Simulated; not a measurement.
# MoSe₂: n-type power factor against doping

MoSe₂ (space group P6₃/mmc, No. 194), a = 3.288 Å and c = 12.900 Å, at 600 K. Bands from the unnamed code (LDA, 18 × 18 × 4 k-points) were interpolated to a fine mesh. Transport follows from them with one relaxation time τ for all states and with bands that stay as they are when carriers are added. The cell is the measured one.

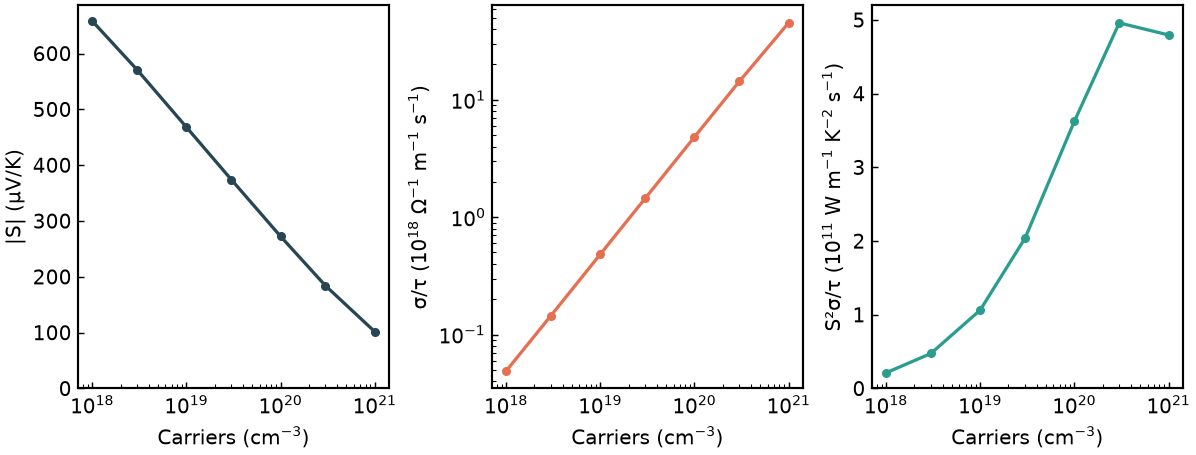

|S| falls with doping while the conductivity rises, so their combination S²σ has a best doping. Of the dopings shown, 3 × 10²⁰ cm⁻³ gives the largest S²σ/τ, 4.96 × 10¹¹ W m⁻¹ K⁻² s⁻¹, with |S| = 184 µV/K. To turn this into a power factor one needs τ, which these bands don't give: with τ = 10 fs it would be 50 µW cm⁻¹ K⁻². Dopants may not dissolve in such amounts. Spin–orbit coupling is left out.

Unless a measurement is named, the values are calculated.

Wall times in the study that this comes from, which may hold more runs than are used here (unnamed code, LDA, MoSe2, 6 atoms, k-mesh 9×9×2, cutoff 420 eV), all on 4 threads of Arm Neoverse V2, shared host:

| run | dense mesh | runs | wall time |
| --- | --- | --- | --- |
| SCF | – | 1 | 2.3 s |
| SCF, dense-mesh levels and bands, from a saved state | 18×18×4 | 1 | 10 s |
| SCF and states at listed k-points, from a saved state | – | 3 | 2.6 to 13 s each |
